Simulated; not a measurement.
## Single-point calculation of Ga3Ni2

System: Ga3Ni2 (5 atoms in the cell).
Method: DFT, RPBE, plane waves, PAW, no spin polarisation.

The structure was made by swapping elements on the sites of another compound; it need not be a known phase. Figures and captions count atoms from 1; the log counts them from 0 in places.

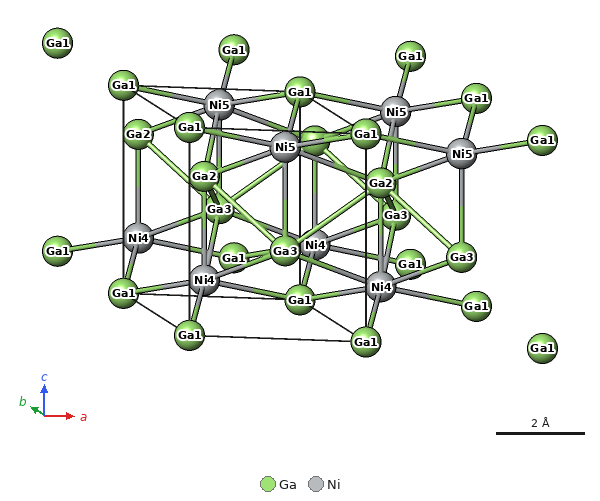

*The input geometry (ball-and-stick view of the cell of the calculation, repeated 2 × 2 × 1, seen slightly off an axis; atoms are numbered from 1 in the order of the input).*

## Input file
```yaml
crystal:
  lattice:
    - [4.0770012857, 0.0, 0.0]
    - [-2.0385006429, 3.5307866846, 0.0]
    - [0.0, 0.0, 4.9173450804]
  atoms:
    - { symbol: Ga, position: [0.0, 0.0, 0.0] }
    - { symbol: Ga, position: [0.3333333333, 0.6666666667, 0.6397129412] }
    - { symbol: Ga, position: [0.6666666667, 0.3333333333, 0.3602870588] }
    - { symbol: Ni, position: [0.3333333333, 0.6666666667, 0.1412911056] }
    - { symbol: Ni, position: [0.6666666667, 0.3333333333, 0.8587088944] }
basis:
  ecutwfc: "18.4 Ry"
kpoints:
  mp_grid: { grid: [12, 12, 8] }
hamiltonian:
  xc: rpbe
scf:
  occupations: { method: gaussian, width: 0.1 }
output:
  forces: true
  eigenvalues: true
  stress: true
```

Machine: 2 threads of Intel Xeon (Granite Rapids), 32 GiB of memory available, shared host.

Launch command:
```bash
dft run input.yaml --threads 2 --pin off --max-ram 5120MiB --backend cpu --events-out ev --progress --plain --runs-dir out
```

## Output
```
Warning: basis.ecutwfc = 250.34475346308957 eV is below the records' recommended 420 eV, and the density's cutoff is lower with it unless basis.ecutrho_ratio is high enough to keep the records' density cutoff: compare with a run at a higher cutoff
Engine: dft, x86_64-unknown-linux-gnu
Pseudopotentials: kind: paw
Pseudopotential: Ga, paw, valence charge 13, recommended cutoff 420 eV (normal), Ga.paw
Pseudopotential: Ni, paw, valence charge 18, recommended cutoff 420 eV (normal), Ni.paw
Functional definition: RPBE
  parameter kappa = 0.804
  parameter beta = 0.06672455060314922
  exchange = rpbe_x(kappa = kappa, mu = beta*pi^2/3)
  correlation = pbe_c(beta = beta)
Crystal: 5 atoms, lattice volume = 70.785 Å³
Basis set: ecut = 250.34475346308957 eV, 625 PW (Γ), exchange–correlation on 48×48×54 points (8 copies of the dense FFT grid, shifted against one another)
Bands: 45, of which v1, the nominal top of the filled ones, is band 38 counted from 1 (37 counted from 0)
Symmetry: 12 space group operations
Space group: P-3m1 (ITA 164), of the structure as read, at distance tolerance 4.1e-5 Å
k-points: 131 of 1152
Non-local potential: Ga, projectors of the file, l = 0: 2, l = 1: 2, l = 2: 3, l = 3: 1
Non-local potential: Ni, projectors of the file, l = 0: 3, l = 1: 2, l = 2: 3, l = 3: 1
PAW form: soft (Blöchl's): semilocal exchange-correlation on the pseudo side does not see the compensation charge
PAW frozen core: Ga, regenerated for the run's functional, and the local potential with it (the file was generated under x = pbe(κ = 0.804, μ = 0.2195149727645171), c = pbe(β = 0.06672455060314922))
PAW frozen core: Ni, regenerated for the run's functional, and the local potential with it (the file was generated under x = pbe(κ = 0.804, μ = 0.2195149727645171), c = pbe(β = 0.06672455060314922))
PAW one-centre angular grid: Ga, 590 points (default); XC on 64 Gauss nodes
PAW one-centre angular grid: Ni, 590 points (default); XC on 64 Gauss nodes
Initial density: superposition of atomic densities (neutral atoms: chi_scale 0, normalization atom), corrected by the library's trained network
Initial wavefunctions: pseudopotential atomic-orbital guess
Functional: x = rpbe, c = pbe(β = 0.06672455060314922)
SCF iter   1: F=—  HF=-23049.308038 eV  |F-HF|=—  |Δ(HF+E_count)|=         —  Δρ=2.61e-2  dr2=1.40e-1  ethr=1.77e-3  ⟨swp⟩=5.8  Hψ=19039  notcnv=0  defer=7
preconditioner: auto → LDOS  [metal: Δε(μ)=0.016 eV  Ē_g=13.490 eV  σ=0.100 eV  W_gap=0.09  n_scr=22 (ndim 8)  ℏωp=33.9 eV  f_vac=0.026  D(μ)=1.66/eV (n_scr^D=8)  β→1.0]
SCF iter   2: F=—  HF=-23050.671107 eV  |F-HF|=—  |Δ(HF+E_count)|=    1.36e0  Δρ=1.65e-1  dr2=1.19e1  ethr=1.87e-4  ⟨swp⟩=3.1  Hψ=16530  notcnv=0  defer=297  recentre
SCF iter   3: F=—  HF=-23048.660799 eV  |F-HF|=—  |Δ(HF+E_count)|=    2.01e0  Δρ=2.28e-2  dr2=1.51e-1  ethr=1.87e-4  ⟨swp⟩=3.0  Hψ=13854  notcnv=0  defer=297
SCF iter   4: F=—  HF=-23048.581857 eV  |F-HF|=—  |Δ(HF+E_count)|=   7.89e-2  Δρ=1.70e-2  dr2=1.57e-1  ethr=1.87e-4  ⟨swp⟩=2.0  Hψ=12544  notcnv=0  defer=294
SCF iter   5: F=—  HF=-23048.561671 eV  |F-HF|=—  |Δ(HF+E_count)|=   2.02e-2  Δρ=3.30e-3  dr2=5.83e-3  ethr=1.87e-4  ⟨swp⟩=2.5  Hψ=8271  notcnv=0  defer=294
SCF iter   6: F=—  HF=-23048.561861 eV  |F-HF|=—  |Δ(HF+E_count)|=   1.90e-4  Δρ=4.59e-4  dr2=3.98e-5  ethr=7.77e-6  ⟨swp⟩=2.0  Hψ=6650  notcnv=0  defer=294
SCF iter   7: F=—  HF=-23048.561953 eV  |F-HF|=—  |Δ(HF+E_count)|=   9.11e-5  Δρ=1.64e-4  dr2=9.82e-6  ethr=5.31e-8  ⟨swp⟩=2.0  Hψ=7500  notcnv=0  defer=294
SCF iter   8: F=-23048.561957 eV  HF=-23048.561957 eV  |F-HF|=1.19e-9  |Δ(HF+E_count)|=   4.86e-6  Δρ=9.89e-6  dr2=4.67e-8  ethr=1.33e-10  ⟨swp⟩=7.2  Hψ=26435  notcnv=0
SCF 1 converged in 8 iterations: F = -23048.561957 eV  dr2 = 4.67e-8
  greatest PAW one-centre occupation: 1.010 electrons in one spin orbital (limit 2), on the Ni atom at site 4 (counted from 0), in its partial waves of l = 1
SCF converged after 8 iterations
Free energy (F): -23048.561957 eV
Harris-Foulkes:  -23048.561957 eV  (|F-HF|=1.19e-9)
Internal energy: -23048.553560 eV  (E = F + TS)
E sigma→0 (E₀):  -23048.557759 eV
Entropy (-TS):   -0.008397 eV (-1.679 meV/atom)
Fermi energy:    13.559167 eV
--- Per-component energies (eV) ---
  E_band       = -733.223233
  E_kinetic    = 936.084153
  E_local      = -13651.482946  (includes V_loc(G=0)·N_el)
  E_nonlocal   = 2644.469387
  E_hartree    = 6112.864152
  E_xc         = -378.443175
  E_vxc        = -393.846744  (∫ρ·V_xc dr)
  E_paw        = -9352.951629  (= ΣΔE_a)
  E_vpaw       = -2494.061447  (= ΣTr[D̂ρ^β])
  E_aug_tail   = -0.096653  (compensation charges beyond the density's cutoff)
  E_ewald      = -9358.535948
  E_core_change = -0.460900  (= ΣΔE_core)
  E_smearing   = -0.008397  (= −TS)
  E_closure    = 0.000000  (closes the sum)
  Σ components = -23048.561957   (vs F -23048.561957, Δ=0.00e0)
--- Forces (eV/Å), atoms counted from 1 ---
  atom   1  Ga     0.00000000     0.00000000     0.00000000
  atom   2  Ga    -0.00000000    -0.00000000     0.08984167
  atom   3  Ga     0.00000000     0.00000000    -0.08984167
  atom   4  Ni     0.00000000     0.00000000     0.18767678
  atom   5  Ni    -0.00000000    -0.00000000    -0.18767678
  max |Σ_I F_I| component: 8.33e-17 eV/Å
--- Stress (GPa, compression-positive) ---
        4.903561      -0.000000       0.000000
       -0.000000       4.903561       0.000000
        0.000000       0.000000       5.097324
  P = ⅓ Tr σ = 4.9681 GPa (49.681 kbar)
--- Band table (eV; the first three rows and the last of 131) ---
  k-point 0: bands = ["-90.2220", "-90.2185", "-50.4326", "-50.3783", "-50.3482", "-50.3482", "-50.3345", "-50.3345", "-2.4612", "-2.4612", "-2.3642", "-2.3121", "-2.3121", "-2.3041", "-2.3041", "-2.3016", "-2.2002", "-2.2002", "-2.1080", "-2.0528", "-2.0528", "-2.0212", "-2.0212", "2.2784", "7.8694", "7.8794", "10.2544", "10.2544", "11.0444", "11.0444", "11.6682", "11.6682", "12.2045", "12.2045", "12.2588", "12.5498", "14.9949", "14.9949", "16.5549", "16.5606", "16.7593", "16.7593", "19.8372", "19.9769", "19.9769"]
  k-point 1: bands = ["-90.2213", "-90.2185", "-50.4243", "-50.3863", "-50.3509", "-50.3509", "-50.3267", "-50.3267", "-2.4676", "-2.4676", "-2.3664", "-2.3129", "-2.3129", "-2.2854", "-2.2776", "-2.2776", "-2.1914", "-2.1914", "-2.1088", "-2.0856", "-2.0856", "-2.0367", "-2.0367", "2.3759", "6.7836", "8.8515", "10.2186", "10.2186", "11.0341", "11.0341", "11.7114", "11.7114", "11.9547", "12.1767", "12.1767", "13.1336", "15.1203", "15.1203", "16.2318", "16.8072", "16.8072", "16.8902", "19.5806", "19.6116", "19.6117"]
  k-point 2: bands = ["-90.2224", "-90.2204", "-50.4098", "-50.3872", "-50.3681", "-50.3681", "-50.3497", "-50.3497", "-2.4642", "-2.4642", "-2.3337", "-2.3337", "-2.3321", "-2.2823", "-2.2811", "-2.2811", "-2.2569", "-2.2569", "-2.1238", "-2.1238", "-2.1121", "-2.0272", "-2.0272", "2.6668", "5.7055", "9.5695", "10.1401", "10.1401", "10.9604", "10.9604", "11.7458", "11.7924", "11.7924", "12.1290", "12.1290", "14.1257", "15.4367", "15.4367", "15.9889", "16.9663", "16.9663", "17.2485", "18.8241", "18.8241", "19.0043"]
  k-point 130: bands = ["-90.2239", "-90.2239", "-50.4070", "-50.4070", "-50.3942", "-50.3833", "-50.3833", "-50.3779", "-2.4201", "-2.3687", "-2.3687", "-2.3326", "-2.3326", "-2.3059", "-2.2823", "-2.2445", "-2.2445", "-2.2196", "-2.2196", "-2.2100", "-2.1658", "-2.1658", "-2.1139", "6.8047", "7.0685", "7.0685", "8.4159", "8.4159", "9.2026", "11.0548", "11.0548", "11.1615", "11.8489", "11.8770", "11.8770", "12.0679", "12.3264", "12.3264", "13.3916", "19.6715", "20.5007", "20.5007", "20.8400", "20.8400", "21.2354"]
```

## Results in brief

| quantity | value |
| --- | --- |
| outcome | converged |
| space group (tolerance 0.01 Å) | P-3m1 (164) |
| electrons treated | 75 |
| free energy | −23048.5620 eV |
| Fermi energy | 13.559 eV |
| gap on the k-point mesh | none (metallic) |
| pressure | 4.97 GPa |
| largest force (length of the vector) | 0.188 eV/Å |
| wall time | 3 s (CPU time 5.9 s) |
| peak memory | 0.48 GiB |

Settings chosen away from the usual ones: hamiltonian.xc set to rpbe (from pbe); basis.ecutwfc set to 18.4 Ry (from 420). These settings are looser than, or depart from, a standard set-up, so the numbers are not reference values for this system. The program warns: the cutoff is below the recommended one. The run has no spin polarisation, so a magnetic state may lie lower.
